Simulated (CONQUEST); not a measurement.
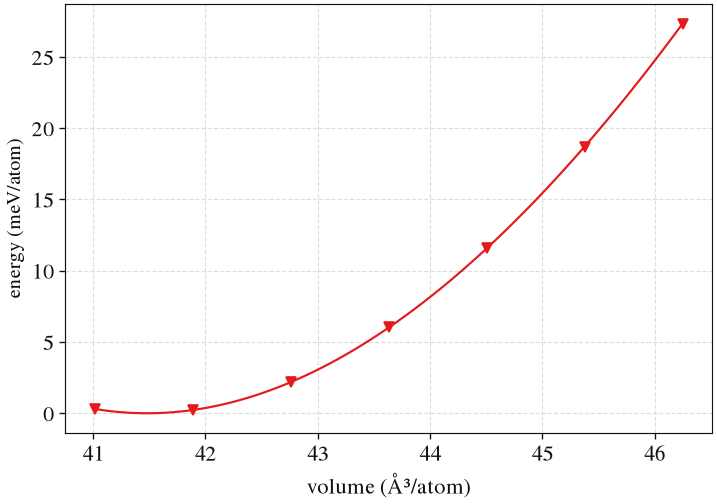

Plotted: energy against volume.

Calculation (CONQUEST 1.3): DFT in numerical atomic orbitals with pseudopotentials, no spin polarisation; energies at scaled volumes of the given cell, shape and fractions fixed, counted from the fit's minimum, third-order Birch-Murnaghan fit. Level: PBEsol.

### For which of these solids was it computed?
A. Ca, Fm-3m (No. 225)
B. Pd, Im-3m (No. 229)
C. YSb, Fm-3m (No. 225)

A, Ca: energy from 0.23 meV/atom to 27.31 meV/atom, V0 41.48 Å³/atom, B0 18.4 GPa. The others give: YSb, energy from 0.08 meV/atom to 50.42 meV/atom, V0 28.57 Å³/atom, B0 65 GPa; Pd, energy from 0.56 meV/atom to 92.80 meV/atom, V0 14.81 Å³/atom, B0 201 GPa.

Timing: 3 timed runs behind this (PBEsol equation of state) needed 2.8 to 14 min of wall time each, on one thread of various Intel Xeon processors. The hosts were shared, so the times are rough.
